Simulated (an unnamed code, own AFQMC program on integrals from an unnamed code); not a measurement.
**AlBr+ (quartet): AFQMC on the coupled-cluster ladder at distance Al1–Br2 = 6.905 Å, cc-pVDZ**

How near does AFQMC come to the top of the ladder for AlBr+ (quartet)?

Program: unnamed code, Gaussian basis, and an in-house AFQMC program on its integrals; all values are calculated. Level of theory: cc-pVDZ, frozen cores. These are calculated values, not measurements.

To be run: PBE (unrestricted); r2SCAN (unrestricted); PBE0 (unrestricted); B3LYP (unrestricted); wB97M-V (unrestricted); B2PLYP (unrestricted); CCSD(T) on UHF; CCSDT(Q) on UHF; Phaseless AFQMC, CISD trial on UHF; Phaseless AFQMC, single-determinant trial on UHF; Phaseless AFQMC, first-order trial on UHF.

2 further runs of the same task are left out: 2 that didn't finish. Runs told in other sessions of the task aren't counted.

**1. The system**

The geometry derives from a PBE0/def2-TZVP stationary point (not a proven minimum). One bond is set to the value named and the two fragments are kept rigid. No spin-orbit coupling is included. The filled d shell of Br may be among the frozen orbitals whatever the setting's name suggests.

2 atoms, charge 1, spin multiplicity 4.

Atoms are counted from 1 here; the program's logs count them from 0.

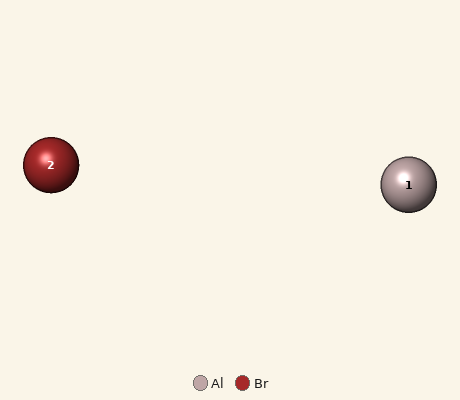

The structure; aluminium light grey, bromine red; atoms are numbered from 1 in the order of the file.

Geometry (Å):

```xyz
2
AlBr
Al    0.00000    0.00000    0.00000
Br    0.00000    0.00000    6.90500
```

**2. PBE (unrestricted)**

Input file in.yaml:

```yaml
crystal:
  periodic: [false, false, false]
  atoms:
    - {symbol: Al, position_ang: [0.000000, 0.000000, 0.000000]}
    - {symbol: Br, position_ang: [0.000000, 0.000000, 6.905000]}
basis:
  gaussian: {orbitals: cc-pVDZ}
total_charge: 1
magnetization: {spin_polarized: true, initial_magnetization: 3}
hamiltonian: {xc: {name: PBE}}
output: {orbitals: {seedname: orbitals}}
```

On the command line:

```console
$ dft run in.yaml --threads 1 --pin off --events-out ev --progress --plain --max-ram 1382MiB
```

The log of the run:

```text
Functional definition: PBE
  name "PBE"
  cite "Perdew, Burke & Ernzerhof, Phys. Rev. Lett. 77, 3865 (1996) doi:10.1103/PhysRevLett.77.3865"
  parent pbe
  parameter kappa = 0.804
  parameter beta = 0.06672455060314922
  exchange = pbe_x(kappa = kappa, mu = beta*pi^2/3)
  correlation = pbe_c(beta = beta)
500 factors; integrals over basis functions are off by at most 8.8e-5 eV
mean field evaluation 1: about -76612.6303 eV, gradient 1.6e1 eV
mean field evaluation 2: about -76490.8201 eV, gradient 5.2e1 eV
mean field evaluation 4: about -76611.7942 eV, gradient 1.2e1 eV
mean field evaluation 8: about -76613.7541 eV, gradient 7.9e0 eV
mean field evaluation 16: about -76615.3038 eV, gradient 1.1e0 eV
mean field evaluation 32: about -76615.3278 eV, gradient 2.8e-2 eV
mean field evaluation 64: about -76615.3237 eV, gradient 6.4e-2 eV
mean field evaluation 96: about -76615.3189 eV, gradient 4.4e-2 eV
mean field evaluation 128: about -76615.2991 eV, gradient 1.6e-1 eV
mean field evaluation 160: about -76614.8015 eV, gradient 5.8e0 eV
mean field evaluation 192: about -76615.2800 eV, gradient 9.6e-2 eV
mean field evaluation 224: about -76615.3234 eV, gradient 6.5e-2 eV
mean field -76615.32777939 eV, -2815.5613641584 hartree, gradient 4.1e-6 eV, S^2 3.752491; 17 other end points of the search recorded, 0 dependent functions left out
reference -76615.32782104 eV, -2815.5613656888 hartree; 25, 22 occupied and 20, 23 virtual orbitals, 500 factors
Total energy: -76615.32782104 eV, -2815.5613656888 hartree
```

It took 15 s on 1 thread of Intel Xeon Platinum 8259CL at 2.50GHz (Skylake/Cascade Lake), shared host.

From the report: ⟨S²⟩ of the determinant 3.752 (pure quartet: 3.75).

**3. r2SCAN (unrestricted)**

Edit in.yaml of step 2 so:

```diff
@@ -9,3 +9,2 @@
 magnetization: {spin_polarized: true, initial_magnetization: 3}
-hamiltonian: {xc: {name: PBE}}
-output: {orbitals: {seedname: orbitals}}
+hamiltonian: {xc: {name: r2SCAN}}
```

Same command.

The log of the run (excerpt; [...] marks lines left out):

```text
Functional definition: r2SCAN
  name "r2SCAN"
  cite "Furness, Kaplan, Ning, Perdew & Sun, J. Phys. Chem. Lett. 11, 8208 (2020) doi:10.1021/acs.jpclett.0c02405"
  cite "Furness, Kaplan, Ning, Perdew & Sun, J. Phys. Chem. Lett. 11, 9248 (2020) doi:10.1021/acs.jpclett.0c03077"
  parent r2scan
[...]
500 factors; integrals over basis functions are off by at most 8.8e-5 eV
[...]
mean field -76628.22452816 eV, -2816.0353109339 hartree, gradient 2.6e-6 eV, S^2 3.755364; 22 other end points of the search recorded, 0 dependent functions left out
reference -76628.22454352 eV, -2816.0353114981 hartree; 25, 22 occupied and 20, 23 virtual orbitals, 500 factors
Total energy: -76628.22454352 eV, -2816.0353114981 hartree
```

Wall time 61 s (1 thread of Intel Xeon Platinum 8259CL at 2.50GHz (Skylake/Cascade Lake), shared host).

From the report: ⟨S²⟩ of the determinant 3.755 (pure quartet: 3.75).

**4. PBE0 (unrestricted)**

Edit in.yaml of step 3 so:

```diff
@@ -9,2 +9,3 @@
 magnetization: {spin_polarized: true, initial_magnetization: 3}
-hamiltonian: {xc: {name: r2SCAN}}
+hamiltonian: {xc: {name: PBE0}}
+output: {orbitals: {seedname: orbitals}}
```

Same command.

The log of the run (excerpt; [...] marks lines left out):

```text
Functional definition: PBE0
  name "PBE0"
  cite "Adamo & Barone, J. Chem. Phys. 110, 6158 (1999) doi:10.1063/1.478522"
  cite "Perdew, Burke & Ernzerhof, Phys. Rev. Lett. 77, 3865 (1996) doi:10.1103/PhysRevLett.77.3865"
  parent pbe
[...]
500 factors; integrals over basis functions are off by at most 8.8e-5 eV
[...]
mean field -76618.08711996 eV, -2815.6627680539 hartree, gradient 2.7e-6 eV, S^2 3.753721; 10 other end points of the search recorded, 0 dependent functions left out
reference -76618.08715128 eV, -2815.6627692049 hartree; 25, 22 occupied and 20, 23 virtual orbitals, 500 factors
Total energy: -76618.08715128 eV, -2815.6627692049 hartree
```

Wall time 10 s (1 thread of Intel Xeon Platinum 8259CL at 2.50GHz (Skylake/Cascade Lake), shared host).

From the report: ⟨S²⟩ of the determinant 3.754 (pure quartet: 3.75).

**5. B3LYP (unrestricted)**

Edit in.yaml of step 4 so:

```diff
@@ -9,3 +9,2 @@
 magnetization: {spin_polarized: true, initial_magnetization: 3}
-hamiltonian: {xc: {name: PBE0}}
-output: {orbitals: {seedname: orbitals}}
+hamiltonian: {xc: {name: B3LYP}}
```

Launched as before.

The log of the run (excerpt; [...] marks lines left out):

```text
Functional definition: B3LYP
  name "B3LYP"
  cite "Stephens, Devlin, Chabalowski & Frisch, J. Phys. Chem. 98, 11623 (1994) doi:10.1021/j100096a001"
  cite "Becke, Phys. Rev. A 38, 3098 (1988) doi:10.1103/PhysRevA.38.3098"
  cite "Lee, Yang & Parr, Phys. Rev. B 37, 785 (1988) doi:10.1103/PhysRevB.37.785"
  cite "Vosko, Wilk & Nusair, Can. J. Phys. 58, 1200 (1980) doi:10.1139/p80-159"
[...]
500 factors; integrals over basis functions are off by at most 8.8e-5 eV
[...]
mean field -76630.71142319 eV, -2816.1267026405 hartree, gradient 7.7e-6 eV, S^2 3.753381; 23 other end points of the search recorded, 0 dependent functions left out
reference -76630.71167716 eV, -2816.1267119735 hartree; 25, 22 occupied and 20, 23 virtual orbitals, 500 factors
Total energy: -76630.71167716 eV, -2816.1267119735 hartree
```

Run time: 27 s. Hardware: 1 thread of Intel Xeon Platinum 8259CL at 2.50GHz (Skylake/Cascade Lake), shared host.

From the report: ⟨S²⟩ of the determinant 3.753 (pure quartet: 3.75).

**6. wB97M-V (unrestricted)**

Edit in.yaml of step 5 so:

```diff
@@ -9,2 +9,3 @@
 magnetization: {spin_polarized: true, initial_magnetization: 3}
-hamiltonian: {xc: {name: B3LYP}}
+hamiltonian: {xc: {name: wB97M-V}}
+output: {orbitals: {seedname: orbitals}}
```

Launched as before.

The log of the run (excerpt; [...] marks lines left out):

```text
Functional definition: wB97M-V
  name "wB97M-V"
  cite "Mardirossian & Head-Gordon, J. Chem. Phys. 144, 214110 (2016) doi:10.1063/1.4952647"
  cite "Becke, J. Chem. Phys. 107, 8554 (1997) doi:10.1063/1.475007"
  cite "Vydrov & Van Voorhis, J. Chem. Phys. 133, 244103 (2010) doi:10.1063/1.3521275"
  # Of w^i u^j: cxij and so on, Table III.
[...]
  gx(w, u) = 1 - cx + cx01*u + cx10*w
  gss(w, u) = css00 + css04*u^4 + css10*w + css20*w^2 + css43*w^4*u^3
  gos(w, u) = cos00 + cos10*w + (cos20 + cos21*u)*w^2 + (cos60 + cos61*u)*w^6
[...]
      + integral(e_c_pw_mod_opposite_spin*gos(b97_w_opposite, b97_u_opposite)) + vv10(b, c)
500 factors; integrals over basis functions are off by at most 8.8e-5 eV
117 factors; integrals over basis functions are off by at most 1.9e-5 eV
[...]
mean field -76624.35330466 eV, -2815.8930460941 hartree, gradient 3.4e-6 eV, S^2 3.751449; 6 other end points of the search recorded, 0 dependent functions left out
reference -76624.35334922 eV, -2815.8930477318 hartree; 25, 22 occupied and 20, 23 virtual orbitals, 500 factors
Total energy: -76624.35334922 eV, -2815.8930477318 hartree
```

It took 46 s on 1 thread of Intel Xeon Platinum 8259CL at 2.50GHz (Skylake/Cascade Lake), shared host.

From the report: ⟨S²⟩ of the determinant 3.751 (pure quartet: 3.75).

**7. B2PLYP (unrestricted)**

Edit in.yaml of step 6 so:

```diff
@@ -9,3 +9,3 @@
 magnetization: {spin_polarized: true, initial_magnetization: 3}
-hamiltonian: {xc: {name: wB97M-V}}
-output: {orbitals: {seedname: orbitals}}
+hamiltonian: {xc: {name: B2PLYP}}
+correlation: {electrons: outside_noble_gas}
```

The command is unchanged.

The log of the run (excerpt; [...] marks lines left out):

```text
Functional definition: B2PLYP
  name "B2PLYP"
  cite "Grimme, J. Chem. Phys. 124, 034108 (2006) doi:10.1063/1.2148954"
  cite "Becke, Phys. Rev. A 38, 3098 (1988) doi:10.1103/PhysRevA.38.3098"
  cite "Lee, Yang & Parr, Phys. Rev. B 37, 785 (1988) doi:10.1103/PhysRevB.37.785"
[...]
500 factors; integrals over basis functions are off by at most 8.8e-5 eV
[...]
mean field -76613.30106322 eV, -2815.4868837126 hartree, gradient 1.4e-10 eV, S^2 3.755583; 9 other end points of the search recorded, 0 dependent functions left out
19 core orbitals not correlated: weight in the atoms' cores, before any rotation towards them, 1.000 or more for the frozen orbitals, at most 0.000 for the correlated occupied ones
reference -76613.30122353 eV, -2815.4868896040 hartree; 6, 3 occupied and 20, 23 virtual orbitals, 500 factors
second order -3.51172407 eV of doubles, -0.00000000 eV of singles
Total energy: -76614.24938903 eV, -2815.5217340433 hartree
```

Run time: 16 s. Hardware: 1 thread of Intel Xeon Platinum 8259CL at 2.50GHz (Skylake/Cascade Lake), shared host.

From the report: ⟨S²⟩ of the determinant 3.756 (pure quartet: 3.75).

**8. CCSD(T) on UHF**

Edit in.yaml of step 7 so:

```diff
@@ -9,3 +9,2 @@
 magnetization: {spin_polarized: true, initial_magnetization: 3}
-hamiltonian: {xc: {name: B2PLYP}}
-correlation: {electrons: outside_noble_gas}
+correlation: {method: ccsd_t, electrons: outside_noble_gas, hamiltonian_folder: ham}
```

Launched as before.

The log of the run (excerpt; [...] marks lines left out):

```text
Functional definition: HF
  name "HF"
  cite "Fock, Z. Phys. 61, 126 (1930) doi:10.1007/BF01340294"
  parent pbe
[...]
500 factors; integrals over basis functions are off by at most 8.8e-5 eV
[...]
mean field -76570.28797459 eV, -2813.9061818610 hartree, gradient 4.7e-8 eV, S^2 3.755629; 28 other end points of the search recorded, 0 dependent functions left out
determinant -76570.28797459 eV, -2813.9061818610 hartree, with singles and doubles -76573.29397977 eV, -2814.0166505137 hartree
determinant -76570.28700084 eV, -2813.9061460764 hartree, with singles and doubles -76573.29305207 eV, -2814.0166164213 hartree
determinant -76570.28350496 eV, -2813.9060176049 hartree, with singles and doubles -76573.28973526 eV, -2814.0164945308 hartree
determinant -76570.24972918 eV, -2813.9047763679 hartree, with singles and doubles -76573.25716503 eV, -2814.0152975969 hartree
[...]
determinant -76570.28700084 eV, -2813.9061460764 hartree, with singles and doubles -76573.29302055 eV, -2814.0166152631 hartree
determinant -76570.28350496 eV, -2813.9060176049 hartree, with singles and doubles -76573.28970766 eV, -2814.0164935164 hartree
determinant -76570.24972918 eV, -2813.9047763679 hartree, with singles and doubles -76573.25717883 eV, -2814.0152981040 hartree
determinant -76570.24491252 eV, -2813.9045993591 hartree, with singles and doubles -76573.25257693 eV, -2814.0151289875 hartree
19 core orbitals not correlated: weight in the atoms' cores, before any rotation towards them, 1.000 or more for the frozen orbitals, at most 0.000 for the correlated occupied ones
reference -76570.28797459 eV, -2813.9061818610 hartree; 6, 3 occupied and 20, 23 virtual orbitals, 500 factors
second order -2.57007912 eV of doubles, -0.00000000 eV of singles
cycle   1  -3.00597207 eV  change   -1.2e-6 eV  update   3.7e-6
perturbative correction -0.02296436 eV, -0.0008439246 hartree
Total energy: -76573.31691102 eV, -2814.0174932216 hartree
```

Wall time 33 s (1 thread of Intel Xeon Platinum 8259CL at 2.50GHz (Skylake/Cascade Lake), shared host).

From the report: ⟨S²⟩ of the determinant 3.756 (pure quartet: 3.75); correlation -3.0289 eV; T1 0.005; largest double amplitude 0.05.

This run also writes the integrals to the folder ham.

**9. CCSDT(Q) on UHF**

Edit in.yaml of step 8 so:

```diff
@@ -9,2 +9,2 @@
 magnetization: {spin_polarized: true, initial_magnetization: 3}
-correlation: {method: ccsd_t, electrons: outside_noble_gas, hamiltonian_folder: ham}
+correlation: {method: ccsdt_q, electrons: outside_noble_gas}
```

Launched as before.

The log of the run (excerpt; [...] marks lines left out):

```text
Functional definition: HF
  name "HF"
  cite "Fock, Z. Phys. 61, 126 (1930) doi:10.1007/BF01340294"
  parent pbe
[...]
780 factors; integrals over basis functions are off by at most 7.0e-8 eV
[...]
mean field -76570.28798439 eV, -2813.9061822210 hartree, gradient 5.1e-9 eV, S^2 3.755629; 28 other end points of the search recorded, 0 dependent functions left out
determinant -76570.28798439 eV, -2813.9061822210 hartree, with singles and doubles -76573.29397946 eV, -2814.0166505024 hartree
determinant -76570.28701065 eV, -2813.9061464367 hartree, with singles and doubles -76573.29305173 eV, -2814.0166164089 hartree
determinant -76570.28351632 eV, -2813.9060180227 hartree, with singles and doubles -76573.28973640 eV, -2814.0164945728 hartree
determinant -76570.24974037 eV, -2813.9047767792 hartree, with singles and doubles -76573.25716580 eV, -2814.0152976252 hartree
[...]
determinant -76570.28351632 eV, -2813.9060180227 hartree, with singles and doubles -76573.28970887 eV, -2814.0164935612 hartree
determinant -76570.24974037 eV, -2813.9047767792 hartree, with singles and doubles -76573.25717968 eV, -2814.0152981354 hartree
determinant -76570.24492236 eV, -2813.9045997206 hartree, with singles and doubles -76573.25257616 eV, -2814.0151289593 hartree
19 core orbitals not correlated: weight in the atoms' cores, before any rotation towards them, 1.000 or more for the frozen orbitals, at most 0.000 for the correlated occupied ones
reference -76570.28798439 eV, -2813.9061822210 hartree; 6, 3 occupied and 20, 23 virtual orbitals, 780 factors
second order -2.57006917 eV of doubles, -0.00000000 eV of singles
cycle   1  -2.90645614 eV  change   -3.4e-1 eV  update   3.8e-2
[...]
cycle  40  -3.03322585 eV  change    2.6e-9 eV  update   8.8e-7
perturbative correction -0.00369265 eV, -0.0001357023 hartree
Total energy: -76573.32490289 eV, -2814.0177869174 hartree
```

It took 68 s on 1 thread of Intel Xeon Platinum 8259CL at 2.50GHz (Skylake/Cascade Lake), shared host; peak memory 0.28 GiB.

From the report: ⟨S²⟩ of the determinant 3.756 (pure quartet: 3.75); correlation -3.0369 eV; T1 0.005; largest double amplitude 0.05.

[end of part 1 of 2]
